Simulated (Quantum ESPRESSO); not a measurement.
# BAs (F-43m): zone-centre phonons

Which modes does BAs (F-43m) have at the zone centre?

Method: DFT LDA, scalar-relativistic, plane waves, GBRV ultrasoft pseudopotentials, in Quantum ESPRESSO 7.5.

### Step 1. Starting point

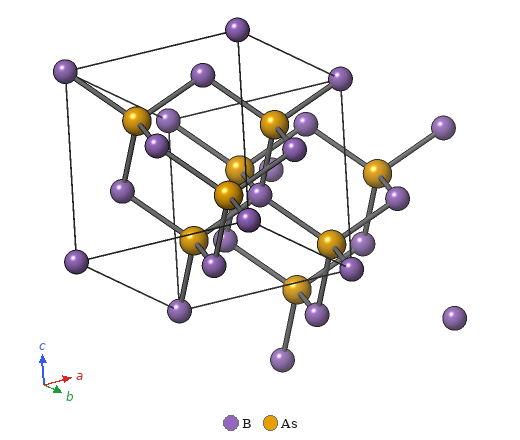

The cell as given, from a free direction (boron purple, arsenic orange). 1×2×1 cells are drawn. This picture shows the conventional cell, with its axes. Bonds to atoms that aren't drawn are left out. Some periodic images of atoms are drawn too.

### Step 2. A first look

A cheap run with smearing and empty bands tells whether the crystal has a gap, which decides between fixed occupations and smearing later on.

probe.in reads:

```
&CONTROL
  calculation = 'scf'
  prefix      = 'x'
  outdir      = './tmp'
  pseudo_dir  = './pseudo'
  tprnfor     = .true.
  tstress     = .true.
  verbosity   = 'high'
/
&SYSTEM
  ibrav       = 0
  nat         = 2
  ntyp        = 2
  ecutwfc     = 40.0
  ecutrho     = 240.0
  occupations = 'smearing'
  smearing    = 'gaussian'
  degauss     = 0.01
/
&ELECTRONS
  conv_thr         = 1.0d-07
  mixing_beta      = 0.7
  electron_maxstep = 100
/
ATOMIC_SPECIES
 B      10.8100  B.upf
 As     74.9216  As.upf
CELL_PARAMETERS angstrom
     0.000000000    2.388500000    2.388500000
     2.388500000    0.000000000    2.388500000
     2.388500000    2.388500000    0.000000000
ATOMIC_POSITIONS crystal
 B      0.000000000   0.000000000   0.000000000
 As     0.250000000   0.250000000   0.250000000
K_POINTS automatic
 6 6 6 0 0 0
```

The run is started by

```console
$ OMP_NUM_THREADS=1 mpirun -n 4 pw.x -nk 4 -in probe.in > probe.out
```

Output:

```text
[banners, grids, parts of the stress and lines that vanish by symmetry left out]
Program PWSCF v.7.5
     Message from routine setup:
     using ibrav=0 with symmetry is DISCOURAGED, use correct ibrav instead
[...]
kinetic-energy cutoff     =      40.0000  Ry
     charge density cutoff     =     240.0000  Ry
     scf convergence threshold =      1.0E-07
[...]
Exchange-correlation= SLA  PZ   NOGX NOGC
                           (   1   1   0   0   0   0   0)
[...]
24 Sym. Ops. (no inversion) found
[...]
(     0          1          0      )
                  (     0          0          1      )
[...]
( -0.0000000  1.0000000  0.0000000 )
                  ( -0.0000000  0.0000000  1.0000000 )
[...]
(     1          0         -1      )
                  (     0          0         -1      )
[...]
(  0.0000000  1.0000000 -0.0000000 )
[...]
(     1         -1          0      )
                  (     0         -1          0      )
[...]
(  0.0000000 -0.0000000  1.0000000 )
                  (  0.0000000 -1.0000000  0.0000000 )
[...]
number of k points=    16  Gaussian smearing, width (Ry)=  0.0100
[...]
End of self-consistent calculation
[...]
the Fermi energy is     8.9632 ev
!    total energy              =     -46.19060100 Ry
[...]
convergence has been achieved in   6 iterations
[...]
atom    1 type  1   force =     0.00000000    0.00000000    0.00000000
     atom    2 type  2   force =     0.00000000    0.00000000   -0.00000000
[...]
Total force =     0.000000     Total SCF correction =     0.000000
[...]
total   stress  (Ry/bohr**3)                   (kbar)     P=      -25.50
[...]
XML data file, charge density, pseudopotentials, collected wavefunctions

   JOB DONE.
```

The job ended after 1.2 s (4 MPI ranks of Arm Neoverse V2, shared host).

Numbers from this step:

* volume per atom: 13.63 Å³
* pressure: -2.55 GPa
* gap on the k-mesh: 1.222 eV

A gap of 1.2 eV opens on this mesh, so the crystal is taken as an insulator; the start stands at -2.5 GPa.

### Step 3. Relaxation

Frequencies change by per cents with a per cent of volume, so the structure is first brought to rest at this level of theory.

relax.in reads:

```
&CONTROL
  calculation   = 'vc-relax'
  prefix        = 'x'
  outdir        = './tmp'
  pseudo_dir    = './pseudo'
  tprnfor       = .true.
  tstress       = .true.
  forc_conv_thr = 2.0d-05
  etot_conv_thr = 1.0d-07
  nstep         = 40
/
&SYSTEM
  ibrav       = 0
  nat         = 2
  ntyp        = 2
  ecutwfc     = 40.0
  ecutrho     = 240.0
  occupations = 'fixed'
  nbnd        = 6
/
&ELECTRONS
  conv_thr         = 1.0d-11
  mixing_beta      = 0.7
  electron_maxstep = 100
/
&IONS
/
&CELL
  press_conv_thr = 0.2
/
ATOMIC_SPECIES
 B      10.8100  B.upf
 As     74.9216  As.upf
CELL_PARAMETERS angstrom
     0.000000000    2.388500000    2.388500000
     2.388500000    0.000000000    2.388500000
     2.388500000    2.388500000    0.000000000
ATOMIC_POSITIONS crystal
 B      0.000000000   0.000000000   0.000000000
 As     0.250000000   0.250000000   0.250000000
K_POINTS automatic
 8 8 8 0 0 0
```

The run is started by

```console
$ OMP_NUM_THREADS=1 mpirun -n 4 pw.x -nk 4 -in relax.in > relax.out
```

Output:

```text
[banners, grids, parts of the stress and lines that vanish by symmetry left out]
[banner, memory and clock lines left out]
Program PWSCF v.7.5

[...]
kinetic-energy cutoff     =      40.0000  Ry
     charge density cutoff     =     240.0000  Ry
     scf convergence threshold =      1.0E-11
[...]
energy convergence thresh.=      1.0E-07
     force convergence thresh. =      2.0E-05
     press convergence thresh. =      2.0E-01
     Exchange-correlation= SLA  PZ   NOGX NOGC
                           (   1   1   0   0   0   0   0)
[...]
24 Sym. Ops. (no inversion) found
[...]
number of k points=    29
[...]
End of self-consistent calculation
[...]
highest occupied, lowest unoccupied level (ev):     8.3689    9.5036
!    total energy              =     -46.19184262 Ry
[...]
convergence has been achieved in  10 iterations
[...]
atom    1 type  1   force =     0.00000000    0.00000000    0.00000000
     atom    2 type  2   force =     0.00000000    0.00000000    0.00000000
     Total force =     0.000000     Total SCF correction =     0.000000
[...]
total   stress  (Ry/bohr**3)                   (kbar)     P=      -25.91
[...]
number of bfgs steps    =   0
[...]
CELL_PARAMETERS (angstrom)
[...]
ATOMIC_POSITIONS (crystal)
B                0.0000000000        0.0000000000        0.0000000000
As               0.2500000000        0.2500000000        0.2500000000
[...]
New effective cutoffs (rho, wfc):  240.46   40.35
[...]
End of self-consistent calculation
[...]
highest occupied, lowest unoccupied level (ev):     8.5480    9.6716
!    total energy              =     -46.19211712 Ry
[...]
convergence has been achieved in   8 iterations
[...]
atom    1 type  1   force =     0.00000000   -0.00000000    0.00000000
     atom    2 type  2   force =    -0.00000000    0.00000000   -0.00000000
     Total force =     0.000000     Total SCF correction =     0.000000
[...]
total   stress  (Ry/bohr**3)                   (kbar)     P=       -7.26
[...]
number of bfgs steps    =   1
[...]
CELL_PARAMETERS (angstrom)
[...]
ATOMIC_POSITIONS (crystal)
B               -0.0000000000        0.0000000000       -0.0000000000
As               0.2500000000        0.2500000000        0.2500000000
[...]
New effective cutoffs (rho, wfc):  241.28   40.49
[...]
End of self-consistent calculation
[...]
highest occupied, lowest unoccupied level (ev):     8.6177    9.7370
!    total energy              =     -46.19213735 Ry
[...]
convergence has been achieved in  10 iterations
[...]
atom    1 type  1   force =     0.00000000    0.00000000    0.00000000
     atom    2 type  2   force =     0.00000000    0.00000000    0.00000000
     Total force =     0.000000     Total SCF correction =     0.000000
[...]
total   stress  (Ry/bohr**3)                   (kbar)     P=        0.21
[...]
number of bfgs steps    =   2
[...]
CELL_PARAMETERS (angstrom)
[...]
ATOMIC_POSITIONS (crystal)
B               -0.0000000000        0.0000000000       -0.0000000000
As               0.2500000000        0.2500000000        0.2500000000
[...]
New effective cutoffs (rho, wfc):  241.26   40.49
[...]
End of self-consistent calculation
[...]
highest occupied, lowest unoccupied level (ev):     8.6157    9.7351
!    total energy              =     -46.19213737 Ry
[...]
convergence has been achieved in   6 iterations
[...]
atom    1 type  1   force =    -0.00000000   -0.00000000   -0.00000000
     atom    2 type  2   force =     0.00000000    0.00000000    0.00000000
     Total force =     0.000000     Total SCF correction =     0.000000
[...]
total   stress  (Ry/bohr**3)                   (kbar)     P=       -0.00
[...]
bfgs converged in   4 scf cycles and   3 bfgs steps
[...]
End of BFGS Geometry Optimization
     Final enthalpy           =     -46.1921373717 Ry
     File ./tmp/x.bfgs deleted, as requested
[...]
CELL_PARAMETERS (angstrom)
[...]
ATOMIC_POSITIONS (crystal)
B               -0.0000000000        0.0000000000       -0.0000000000
As               0.2500000000        0.2500000000        0.2500000000
[...]
Final scf calculation at the relaxed structure.
[...]
kinetic-energy cutoff     =      40.0000  Ry
     charge density cutoff     =     240.0000  Ry
     scf convergence threshold =      1.0E-13
[...]
press convergence thresh. =      2.0E-01
     Exchange-correlation= SLA  PZ   NOGX NOGC
                           (   1   1   0   0   0   0   0)
[...]
24 Sym. Ops. (no inversion) found
[...]
number of k points=    29
[...]
End of self-consistent calculation
[...]
highest occupied, lowest unoccupied level (ev):     8.6157    9.7352
!    total energy              =     -46.19212371 Ry
[...]
convergence has been achieved in  19 iterations
[...]
atom    1 type  1   force =    -0.00000000   -0.00000000   -0.00000000
     atom    2 type  2   force =    -0.00000000    0.00000000    0.00000000
     Total force =     0.000000     Total SCF correction =     0.000000
[...]
total   stress  (Ry/bohr**3)                   (kbar)     P=       -0.06
[...]
XML data file, charge density, pseudopotentials, collected wavefunctions
```

Wall time 4.8 s (4 MPI ranks).

Relaxation path:

| step | energy less that of the first step (eV) | largest force (eV/Å) | pressure (GPa) | volume (Å³) |
| --- | --- | --- | --- | --- |
| 1 | 0.0000 | 0.0000 | -2.59 | 27.25 |
| 2 | -0.0037 | 0.0000 | -0.73 | 26.89 |
| 3 | -0.0040 | 0.0000 | 0.02 | 26.76 |
| 4 | -0.0040 | 0.0000 | 0.00 | 26.76 |
| 5 | -0.0038 | 0.0000 | -0.01 | 26.76 |

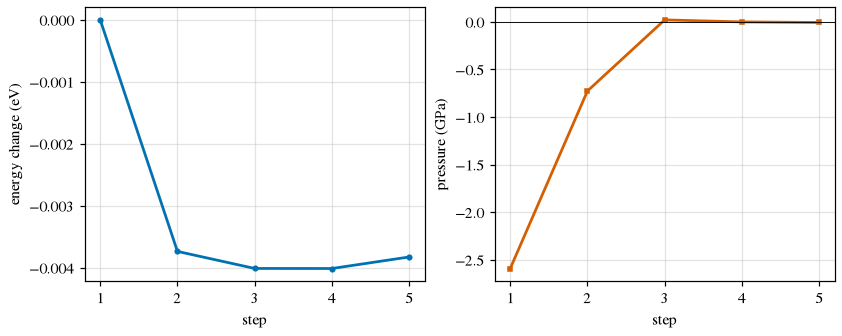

Energy and pressure along the relaxation.

| conventional cell, symmetrised | before | after | change |
| --- | --- | --- | --- |
| a (Å) | 4.777 | 4.748 | -0.6 % |
| b (Å) | 4.777 | 4.748 | -0.6 % |
| c (Å) | 4.777 | 4.748 | -0.6 % |
| volume (Å³/atom) | 13.63 | 13.38 | -1.8 % |

The relaxed structure:

```
B As
1.0
     0.00000    2.37405    2.37405
     2.37405    0.00000    2.37405
     2.37405    2.37405    0.00000
B As
1 1
Direct
  0.00000 0.00000 0.00000
  0.25000 0.25000 0.25000
```

The last row of the table of steps is pw.x's closing run on a basis chosen anew for the final cell, so its energy can jump.

This step gave:

```yaml
volume_per_atom: 13.38 Å³
pressure: -0.006000 GPa
gap_on_the_k_mesh: 1.120 eV
```

The volume changes by -1.8 % from the cell with which this run began.

### Step 4. Self-consistent run for the response

Perturbation theory inherits every error of the wavefunctions, so the threshold is set near the limit of the arithmetic. With a gap, occupations are fixed, which also allows the response to an electric field.

scf.in reads:

```
&CONTROL
  calculation = 'scf'
  prefix      = 'x'
  outdir      = './tmp'
  pseudo_dir  = './pseudo'
  tprnfor     = .true.
  tstress     = .true.
/
&SYSTEM
  ibrav       = 0
  nat         = 2
  ntyp        = 2
  ecutwfc     = 40.0
  ecutrho     = 240.0
  occupations = 'fixed'
  nbnd        = 6
/
&ELECTRONS
  conv_thr         = 1.0d-12
  mixing_beta      = 0.7
  electron_maxstep = 100
/
ATOMIC_SPECIES
 B      10.8100  B.upf
 As     74.9216  As.upf
CELL_PARAMETERS angstrom
     0.000000000    2.374049453    2.374049453
     2.374049453    0.000000000    2.374049453
     2.374049453    2.374049453    0.000000000
ATOMIC_POSITIONS crystal
 B      0.000000000   0.000000000   0.000000000
 As     0.250000000   0.250000000   0.250000000
K_POINTS automatic
 8 8 8 0 0 0
```

The run is started by

```console
$ OMP_NUM_THREADS=1 mpirun -n 4 pw.x -nk 4 -in scf.in > scf.out
```

Output:

```text
[banners, grids, parts of the stress and lines that vanish by symmetry left out]
[banner, memory and clock lines left out]
Program PWSCF v.7.5

[...]
kinetic-energy cutoff     =      40.0000  Ry
     charge density cutoff     =     240.0000  Ry
     scf convergence threshold =      1.0E-12
[...]
Exchange-correlation= SLA  PZ   NOGX NOGC
                           (   1   1   0   0   0   0   0)
[...]
24 Sym. Ops. (no inversion) found
[...]
number of k points=    29
[...]
End of self-consistent calculation
[...]
highest occupied, lowest unoccupied level (ev):     8.6157    9.7352
!    total energy              =     -46.19212371 Ry
[...]
convergence has been achieved in  13 iterations
[...]
atom    1 type  1   force =     0.00000000    0.00000000   -0.00000000
     atom    2 type  2   force =     0.00000000    0.00000000    0.00000000
     Total force =     0.000000     Total SCF correction =     0.000000
[...]
total   stress  (Ry/bohr**3)                   (kbar)     P=       -0.06
[...]
XML data file, charge density, pseudopotentials, collected wavefunctions
```

It took 1.8 s on 4 MPI ranks.

The cell stands at -0.0060 GPa, close enough for phonons.

(Continued in part 2 of 2.)

[Host names and launcher messages were left out of these logs when they were recorded.]

[Logs are printed without paths, hosts, clocks, repeated set-up lines and the standing remarks that a program may print on its own settings, such as how far it seeks lower states.]

[Hosts, paths, dates, database ids (printed as entryN), source tags and the programs' standing remarks are cut or masked in the printed files.]
